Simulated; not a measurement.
# NdAs: a trial structure relaxed

Where does this trial cell of NdAs go when cell and atoms are let free?

Program: an electronic-structure code. Level of theory: DFT PBE, scalar-relativistic, plane waves, PAW; 4f electrons in the core of a trivalent norm-conserving potential. These are calculated values, not measurements.

## Step 1: The starting structure

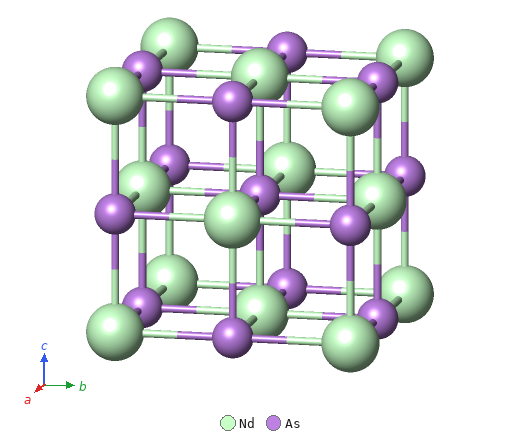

The starting structure, seen slightly off an axis (neodymium light green, arsenic purple). Atoms on the faces are drawn again on the opposite ones. The cell drawn here is the conventional one.

Structure file:

```
Nd As
1.0
     0.00000    3.08499    3.08499
     3.08499    0.00000    3.08499
     3.08499    3.08499    0.00000
Nd As
1 1
Direct
  0.00000 0.00000 0.00000
  0.50000 0.50000 0.50000
```

Recipe of the guess: species swapped into a database cell of TlI (Fm-3m, No. 225), with Nd on the Tl sites and As on the I sites. Lengths come from tabulated atomic sizes and are only a guess.

## Step 2: Probe: one point on a coarse mesh

input.yaml

```yaml
crystal:
  lattice:
    - [0.0, 3.08498609, 3.08498609]
    - [3.08498609, 0.0, 3.08498609]
    - [3.08498609, 3.08498609, 0.0]
  atoms:
    - { symbol: Nd, position: [0.0, 0.0, 0.0] }
    - { symbol: As, position: [0.5, 0.5, 0.5] }
basis:
  ecutwfc: 660
kpoints:
  mp_grid: { grid: [6, 6, 6] }
hamiltonian:
  xc: pbe
  pseudopotentials:
    kind: paw
    paw: { Nd: "pseudopotentials/pbe/nc/lanthanide_3plus/Nd.nc.paw" }
scf:
  occupations: { method: gaussian, width: 0.1 }
  lower_state_search: "off"
output:
  forces: true
  stress: true
  eigenvalues: true
```

Command:

```sh
dft run input.yaml --threads 1 --pin off --max-ram 2560MiB --backend cpu --events-out ev --progress --plain --runs-dir out
```

What it wrote (excerpt; [...] marks lines left out):

```text
[...]
SCF converged after 8 iterations
Free energy (F): -5899.116865 eV
[...]
E sigma→0 (E₀):  -5899.116118 eV
Entropy (-TS):   -0.001494 eV (-0.747 meV/atom)
Fermi energy:    9.401001 eV
[...]
--- Forces (eV/Å), atoms counted from 1 ---
  atom   1  Nd    -0.00000000    -0.00000000    -0.00000000
  atom   2  As     0.00000000    -0.00000000     0.00000000
[...]
--- Stress (GPa, compression-positive) ---
       -4.196336       0.000000      -0.000000
       -0.000000      -4.196336      -0.000000
       -0.000000       0.000000      -4.196336
  P = ⅓ Tr σ = -4.1963 GPa (-41.963 kbar)
--- Band table (eV; the first three rows and the last of 16) ---
  k-point 0: bands = ["-28.4212", "-24.7874", "-24.7874", "-24.7770", "-24.7770", "-24.7770", "-9.4023", "-9.4023", "-9.4023", "-0.7242", "9.9211", "9.9211", "9.9211", "10.8076", "10.8076", "10.8076", "11.5192"]
[...]
```

It took 2.2 s on 1 thread of Arm Neoverse V1, shared host; peak memory 0.32 GiB.

From the probe: pressure -4.2 GPa, largest force 0.00 eV/Å, gap on this mesh none (metal). A guess like this is first relaxed loosely on the coarse mesh.

## Step 3: Rough relaxation on the coarse mesh

Edit input.yaml of step 2 so:

```diff
@@ -24 +24,6 @@
   eigenvalues: true
+relax:
+  adjacent_minimum: "off"
+  f_tol: 0.04
+  max_steps: 70
+  cell: { stress_tol: 0.4 }
```

Command:

```sh
dft run input.yaml --threads 1 --pin off --max-ram 2560MiB --backend cpu --events-out ev --progress --plain --runs-dir out
```

What it wrote:

```text
Warning: RAYON_NUM_THREADS=1 ignored (pool sized by the plan → 1); use --threads N
Nd: read from a norm-conserving record beside PAW files; such a site has no one-centre terms, and under a hybrid no exact exchange with its core (scaled_semilocal), whatever hamiltonian.pseudopotentials.frozen_core_exchange says
Engine: dft, aarch64-unknown-linux-gnu
Pseudopotentials: kind: paw
Pseudopotential: Nd, nc, valence charge 11, recommended cutoff 653.07327 eV (normal), <dir>
Pseudopotential: As, paw, valence charge 15, recommended cutoff 420 eV (normal), As.paw
Functional definition: PBE
  parameter kappa = 0.804
  parameter beta = 0.06672455060314922
  exchange = pbe_x(kappa = kappa, mu = beta*pi^2/3)
  correlation = pbe_c(beta = beta)
Crystal: 2 atoms, lattice volume = 58.720 Å³
Basis set: ecut = 660 eV, 2229 PW (Γ), exchange–correlation on 80×80×80 points (8 copies of the dense FFT grid, shifted against one another)
Bands: 17, of which v1, the nominal top of the filled ones, is band 13 counted from 1 (12 counted from 0)
Symmetry: 48 space group operations
Space group: Fm-3m (ITA 225), of the structure as read, at distance tolerance 3.9e-5 Å
k-points: 16 of 216
Non-local potential: Nd, projectors of the file, l = 0: 2, l = 1: 2, l = 2: 2, l = 3: 1
Non-local potential: As, projectors of the file, l = 0: 2, l = 1: 2, l = 2: 3, l = 3: 1
PAW form: soft (Blöchl's): semilocal exchange-correlation on the pseudo side does not see the compensation charge
PAW one-centre angular grid: As, 590 points (default); XC on 64 Gauss nodes
Initial density: superposition of atomic densities (chi_scale 0.1, normalization cell, long waves kept (reshape's long-wave potential 0.00 eV rms))
Initial wavefunctions: pseudopotential atomic-orbital guess
Functional: x = pbe(κ = 0.804, μ = 0.2195149727645171), c = pbe(β = 0.06672455060314922)
SCF iter   1: F=—  HF=-5899.362660 eV  |F-HF|=—  |Δ(HF+E_count)|=         —  Δρ=3.30e-2  dr2=8.32e-1  ethr=3.10e-3  ⟨swp⟩=5.2  Hψ=1151  notcnv=0
preconditioner: auto → none  [insulator: Δε(μ)=0.595 eV  Ē_g=6.444 eV  σ=0.100 eV  W_gap=0.55  n_scr=14 (ndim 8)  ℏωp=13.7 eV  f_vac=0.000  D(μ)=0.78/eV (n_scr^D=0)  ε∞_Penn≈5.5]
SCF iter   2: F=—  HF=-5899.168362 eV  |F-HF|=—  |Δ(HF+E_count)|=   1.94e-1  Δρ=1.62e-2  dr2=2.33e-1  ethr=3.10e-3  ⟨swp⟩=3.8  Hψ=665  notcnv=0  defer=1
SCF iter   3: F=—  HF=-5899.117824 eV  |F-HF|=—  |Δ(HF+E_count)|=   5.05e-2  Δρ=8.70e-3  dr2=3.37e-2  ethr=8.96e-4  ⟨swp⟩=2.6  Hψ=410  notcnv=0  defer=1
SCF iter   4: F=—  HF=-5899.116756 eV  |F-HF|=—  |Δ(HF+E_count)|=   1.07e-3  Δρ=9.70e-4  dr2=4.17e-4  ethr=1.30e-4  ⟨swp⟩=3.0  Hψ=548  notcnv=0  defer=1
SCF iter   5: F=—  HF=-5899.116853 eV  |F-HF|=—  |Δ(HF+E_count)|=   9.72e-5  Δρ=2.81e-4  dr2=2.06e-5  ethr=1.60e-6  ⟨swp⟩=2.0  Hψ=455  notcnv=0  defer=1
SCF iter   6: F=—  HF=-5899.116866 eV  |F-HF|=—  |Δ(HF+E_count)|=   1.27e-5  Δρ=5.30e-5  dr2=1.39e-6  ethr=7.91e-8  ⟨swp⟩=2.0  Hψ=478  notcnv=0  defer=1
SCF iter   7: F=—  HF=-5899.116865 eV  |F-HF|=—  |Δ(HF+E_count)|=   5.41e-7  Δρ=1.87e-5  dr2=1.40e-7  ethr=3.85e-10  ⟨swp⟩=6.6  Hψ=1419  notcnv=0
SCF iter   8: F=-5899.116865 eV  HF=-5899.116865 eV  |F-HF|=4.61e-10  |Δ(HF+E_count)|=   3.72e-8  Δρ=8.98e-7  dr2=2.84e-10  ethr=3.85e-10  ⟨swp⟩=4.2  Hψ=958  notcnv=0
SCF 1 converged in 8 iterations: F = -5899.116865 eV  dr2 = 2.84e-10
relax step   1: F+E_penalty+E_count = -5899.11686545 eV  Δ(F+E_penalty+E_count) = +0.000e0 eV  max|allowed force component| = 1.315e-29 eV/Å  Δτ_max = 0.0000 Å  P = -4.196 GPa  Ω = 58.720 Å³  (8 SCF iters, dr2 threshold 1.00e-7 eV, accepted)
Crystal: 2 atoms, lattice volume = 51.964 Å³
Basis set: ecut = 660 eV, 1989 PW (Γ), exchange–correlation on 80×80×80 points (8 copies of the dense FFT grid, shifted against one another)
Initial density: handed on by an earlier stage of this run
Initial wavefunctions: those handed on with the density
iter 1 solved again at ethr=1.34e-4 eV; its pass at ethr=3.10e-3 eV (dr2=3.49e-2 eV) is discarded
SCF iter   1: F=—  HF=-5899.146442 eV  |F-HF|=—  |Δ(HF+E_count)|=         —  Δρ=5.66e-3  dr2=3.52e-2  ethr=1.34e-4  ⟨swp⟩=1.6  Hψ=1853  notcnv=0
preconditioner: auto → none  [insulator: Δε(μ)=0.773 eV  Ē_g=13.669 eV  σ=0.100 eV  W_gap=0.59  n_scr=14 (ndim 8)  ℏωp=19.3 eV  f_vac=0.000  D(μ)=0.86/eV (n_scr^D=0)  ε∞_Penn≈3.0]
SCF iter   2: F=—  HF=-5899.136552 eV  |F-HF|=—  |Δ(HF+E_count)|=   9.89e-3  Δρ=2.53e-3  dr2=5.54e-3  ethr=1.34e-4  ⟨swp⟩=2.5  Hψ=464  notcnv=0
SCF iter   3: F=—  HF=-5899.135020 eV  |F-HF|=—  |Δ(HF+E_count)|=   1.53e-3  Δρ=1.01e-3  dr2=3.91e-4  ethr=2.13e-5  ⟨swp⟩=2.4  Hψ=451  notcnv=0
SCF iter   4: F=—  HF=-5899.135010 eV  |F-HF|=—  |Δ(HF+E_count)|=   1.08e-5  Δρ=1.77e-4  dr2=1.85e-5  ethr=1.50e-6  ⟨swp⟩=2.1  Hψ=340  notcnv=0
SCF iter   5: F=—  HF=-5899.135011 eV  |F-HF|=—  |Δ(HF+E_count)|=   1.87e-6  Δρ=2.37e-5  dr2=1.43e-7  ethr=7.69e-10  ⟨swp⟩=5.2  Hψ=1699  notcnv=0
SCF iter   6: F=-5899.135012 eV  HF=-5899.135012 eV  |F-HF|=1.44e-9  |Δ(HF+E_count)|=   1.24e-7  Δρ=4.87e-6  dr2=6.32e-9  ethr=5.49e-10  ⟨swp⟩=3.1  Hψ=1039  notcnv=0
SCF 2 converged in 6 iterations: F = -5899.135012 eV  dr2 = 6.32e-9
relax step   2: F+E_penalty+E_count = -5899.13501161 eV  Δ(F+E_penalty+E_count) = -1.815e-2 eV  max|allowed force component| = 1.643e-30 eV/Å  Δτ_max = 0.0000 Å  P = +4.143 GPa  Ω = 51.964 Å³  energy of the carried Pulay correction = +1.345e-4 eV  (6 SCF iters, dr2 threshold 2.00e-7 eV, accepted)
Crystal: 2 atoms, lattice volume = 55.115 Å³
Basis set: ecut = 660 eV, 2109 PW (Γ), exchange–correlation on 80×80×80 points (8 copies of the dense FFT grid, shifted against one another)
iter 1 solved again at ethr=4.71e-5 eV; its pass at ethr=3.10e-3 eV (dr2=1.23e-2 eV) is discarded
SCF iter   1: F=—  HF=-5899.173843 eV  |F-HF|=—  |Δ(HF+E_count)|=         —  Δρ=3.05e-3  dr2=1.15e-2  ethr=4.71e-5  ⟨swp⟩=2.0  Hψ=1816  notcnv=0
preconditioner: auto → none  [insulator: Δε(μ)=0.144 eV  Ē_g=13.531 eV  σ=0.100 eV  W_gap=0.68  n_scr=14 (ndim 8)  ℏωp=18.7 eV  f_vac=0.000  D(μ)=0.52/eV (n_scr^D=0)  ε∞_Penn≈2.9]
SCF iter   2: F=—  HF=-5899.170834 eV  |F-HF|=—  |Δ(HF+E_count)|=   3.01e-3  Δρ=1.44e-3  dr2=2.13e-3  ethr=4.43e-5  ⟨swp⟩=2.1  Hψ=386  notcnv=0
SCF iter   3: F=—  HF=-5899.170284 eV  |F-HF|=—  |Δ(HF+E_count)|=   5.51e-4  Δρ=5.12e-4  dr2=1.05e-4  ethr=8.19e-6  ⟨swp⟩=2.0  Hψ=334  notcnv=0
SCF iter   4: F=—  HF=-5899.170293 eV  |F-HF|=—  |Δ(HF+E_count)|=   9.56e-6  Δρ=7.03e-5  dr2=2.82e-6  ethr=4.02e-7  ⟨swp⟩=2.1  Hψ=445  notcnv=0
SCF iter   5: F=—  HF=-5899.170291 eV  |F-HF|=—  |Δ(HF+E_count)|=   1.96e-6  Δρ=3.36e-5  dr2=7.21e-7  ethr=7.69e-10  ⟨swp⟩=7.8  Hψ=1536  notcnv=0
SCF iter   6: F=—  HF=-5899.170290 eV  |F-HF|=—  |Δ(HF+E_count)|=   1.40e-6  Δρ=1.26e-5  dr2=1.15e-7  ethr=7.69e-10  ⟨swp⟩=6.1  Hψ=1281  notcnv=0
SCF iter   7: F=-5899.170290 eV  HF=-5899.170290 eV  |F-HF|=3.57e-8  |Δ(HF+E_count)|=   2.01e-7  Δρ=3.14e-6  dr2=7.50e-9  ethr=4.42e-10  ⟨swp⟩=4.8  Hψ=990  notcnv=0
SCF 3 converged in 7 iterations: F = -5899.170290 eV  dr2 = 7.50e-9
relax step   3: F+E_penalty+E_count = -5899.17028974 eV  Δ(F+E_penalty+E_count) = -3.528e-2 eV  max|allowed force component| = 7.363e-30 eV/Å  Δτ_max = 0.0000 Å  P = -0.345 GPa  Ω = 55.115 Å³  energy of the carried Pulay correction = +6.978e-5 eV  (7 SCF iters, dr2 threshold 2.00e-7 eV, accepted)
Basis set: ecut = 660 eV, 2109 PW (Γ), exchange–correlation on 72×72×72 points (8 copies of the dense FFT grid, shifted against one another)
Initial wavefunctions: pseudopotential atomic-orbital guess (no wavefunctions were taken with the density)
iter 1 solved again at ethr=8.20e-8 eV; its pass at ethr=3.10e-3 eV (dr2=2.13e-5 eV) is discarded
SCF iter   1: F=—  HF=-5899.170196 eV  |F-HF|=—  |Δ(HF+E_count)|=         —  Δρ=2.27e-5  dr2=2.43e-8  ethr=8.20e-8  ⟨swp⟩=4.2  Hψ=2107  notcnv=0
preconditioner: auto → Kerker (q_TF=auto, 2.407 Å⁻¹)  [metal: Δε(μ)=0.090 eV  Ē_g=7.095 eV  σ=0.100 eV  W_gap=0.46  n_scr=14 (ndim 8)  ℏωp=14.1 eV  f_vac=0.000  D(μ)=0.71/eV (n_scr^D=0)]
SCF iter   2: F=—  HF=-5899.170196 eV  |F-HF|=—  |Δ(HF+E_count)|=   2.07e-7  Δρ=1.19e-5  dr2=5.06e-9  ethr=9.35e-11  ⟨swp⟩=2.7  Hψ=499  notcnv=0
SCF iter   3: F=-5899.170196 eV  HF=-5899.170196 eV  |F-HF|=1.02e-8  |Δ(HF+E_count)|=   3.63e-8  Δρ=5.56e-6  dr2=1.15e-9  ethr=4.92e-12  ⟨swp⟩=6.6  Hψ=1256  notcnv=0
SCF 4 converged in 3 iterations: F = -5899.170196 eV  dr2 = 1.15e-9
relax step   4: F+E_penalty+E_count = -5899.17019627 eV  Δ(F+E_penalty+E_count) = +9.347e-5 eV  max|allowed force component| = 1.420e-29 eV/Å  Δτ_max = 0.0000 Å  P = -0.343 GPa  Ω = 55.115 Å³  stress off target by 3.43e-1 GPa  SCF on the basis re-selected at this cell (its energy is not comparable with the rows above)  (3 SCF iters)
basis re-selected at this cell: Δ(F+E_penalty+E_count) = +9.347e-5 eV, ΔP = +0.002 GPa vs the last step (what re-selecting the basis moved, of the pressure what is left beyond the Pulay correction that the steps carried, after the strain that the cell walked since its last selection, with what the two solves' SCF thresholds leave and, on support functions, any second-order correction that the steps lacked; it is no measure of the basis error at this ecutwfc). The dense FFT grid was sized anew with the basis: this SCF ran on 36×36×36 points, the steps before it on 40×40×40, so part of this shift can come from that change (see relax.cell in the input reference). This SCF's stress stands 3.43e-1 GPa from its target on what of the cell is left free (relax.cell.stress_tol is 4.00e-1 GPa) and its largest allowed force component is 1.42e-29 eV/Å (relax.f_tol is 4.00e-2 eV/Å): within both
SCF converged after 3 iterations
Free energy (F): -5899.170196 eV
Harris-Foulkes:  -5899.170196 eV  (|F-HF|=1.02e-8)
Internal energy: -5899.166636 eV  (E = F + TS)
E sigma→0 (E₀):  -5899.168416 eV
Entropy (-TS):   -0.003561 eV (-1.780 meV/atom)
Fermi energy:    10.148036 eV
--- Per-component energies (eV) ---
  E_band       = -293.525143
  E_kinetic    = 343.145196
  E_local      = -2279.881063  (includes V_loc(G=0)·N_el)
  E_nonlocal   = -618.298646
  E_hartree    = 1144.884842
  E_xc         = -334.355338
  E_vxc        = -259.947748  (∫ρ·V_xc dr)
  E_paw        = -1835.401565  (= ΣΔE_a)
  E_vpaw       = 231.687466  (= ΣTr[D̂ρ^β])
  E_aug_tail   = -0.000005  (compensation charges beyond the density's cutoff)
  E_ewald      = -2319.260057
  E_smearing   = -0.003561  (= −TS)
  E_closure    = 0.000000  (closes the sum)
  Σ components = -5899.170196   (vs F -5899.170196, Δ=0.00e0)
--- Forces (eV/Å), atoms counted from 1 ---
  atom   1  Nd    -0.00000000     0.00000000     0.00000000
  atom   2  As     0.00000000     0.00000000     0.00000000
  max |Σ_I F_I| component: 1.84e-29 eV/Å
--- Stress (GPa, compression-positive) ---
       -0.343237      -0.000000      -0.000000
       -0.000000      -0.343237      -0.000000
       -0.000000      -0.000000      -0.343237
  P = ⅓ Tr σ = -0.3432 GPa (-3.432 kbar)
--- Band table (eV; the first three rows and the last of 16) ---
  k-point 0: bands = ["-27.3774", "-24.0138", "-24.0138", "-24.0013", "-24.0013", "-24.0013", "-8.3762", "-8.3762", "-8.3762", "-0.1188", "10.7736", "10.7736", "10.7736", "11.6026", "11.6026", "11.6026", "12.4007"]
  k-point 1: bands = ["-27.3725", "-24.0139", "-24.0139", "-24.0013", "-24.0012", "-24.0012", "-8.4727", "-8.3819", "-8.3819", "0.1737", "9.0662", "9.6526", "9.6526", "12.0775", "12.0775", "12.0799", "13.9872"]
  k-point 2: bands = ["-27.3627", "-24.0141", "-24.0141", "-24.0012", "-24.0010", "-24.0010", "-8.6553", "-8.3932", "-8.3932", "0.8202", "7.2765", "8.6364", "8.6364", "12.8026", "13.1484", "13.1484", "16.2071"]
  k-point 15: bands = ["-27.3534", "-24.0138", "-24.0109", "-24.0013", "-24.0008", "-24.0005", "-8.6087", "-8.5266", "-8.4992", "0.6681", "8.4325", "8.5605", "8.7953", "11.8300", "14.0140", "14.2731", "14.8595"]
--- Relaxed structure (3 steps of the walk, 3 accepted, 1 SCFs on fresh bases) ---
  F+E_penalty+E_count = -5899.17019627 eV   max|allowed force component| = 1.420e-29 eV/Å   (the final SCF, on the basis selected at the relaxed cell)
  cell:  # Å, volume = 55.1148 Å³
    - [1.7324264911845005e-33, 3.0205040497204165, 3.0205040497204165]
    - [3.0205040497204165, -2.1910099741451038e-33, 3.0205040497204165]
    - [3.0205040497204165, 3.0205040497204165, -9.681206862501621e-34]
  atoms:
    - { symbol: Nd, position: [3.95384483385237e-34, -2.705262254741141e-34, -4.370039026889473e-34] }
    - { symbol: As, position: [0.49999999999999994, 0.49999999999999994, 0.49999999999999994] }
```

It took 8.8 s on 1 thread of Arm Neoverse V1, shared host; peak memory 0.34 GiB.

Step by step:

| step | E - E(step 1) (eV/cell) | largest force component (eV/Å) | pressure (GPa) | volume (Å³) |
| --- | --- | --- | --- | --- |
| 1 | 0.0000 | 0.0000 | -4.20 | 58.72 |
| 2 | -0.0181 | 0.0000 | 4.14 | 51.96 |
| 3 | -0.0534 | 0.0000 | -0.35 | 55.11 |
| 4 | -0.0533 | 0.0000 | -0.34 | 55.11 |

Step 1 is the start. Step 4 repeats the geometry before it on a plane-wave basis chosen anew for that cell, so its energy need not be comparable with the rows above.

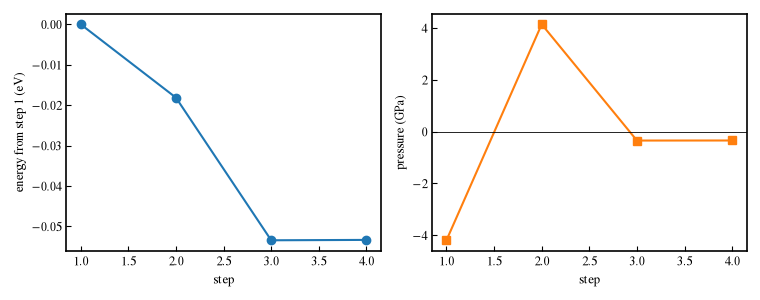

Energy and pressure along the relaxation.

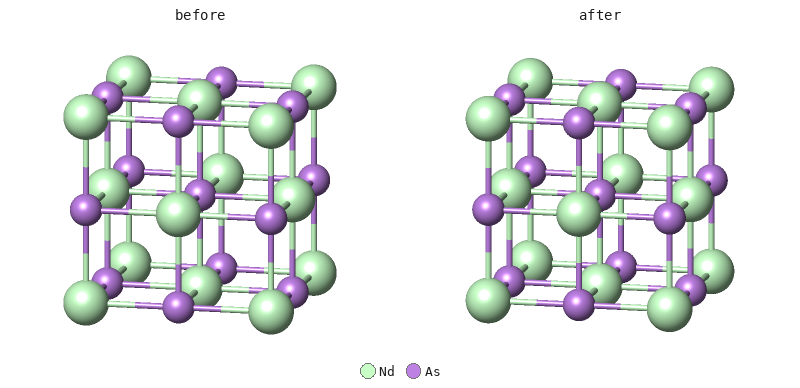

The structure before (left) and after (right) the relaxation, drawn at the same scale. The change is too small to see at this scale.

Lengths and angles in the start's conventional setting:

|  | before | after | change |
| --- | --- | --- | --- |
| a (Å) | 6.170 | 6.041 | -2.1 % |
| b (Å) | 6.170 | 6.041 | -2.1 % |
| c (Å) | 6.170 | 6.041 | -2.1 % |
| volume (Å³/atom) | 29.36 | 27.56 | -6.1 % |
| shortest distance (Å) | 3.085 | 3.021 | -2.1 % |
| space group (0.01 Å) | Fm-3m | Fm-3m | same |

Forces and stress were held to the start's 48 operations: a distortion of lower symmetry was not tested.

(Part 1 of 2 ends here.)
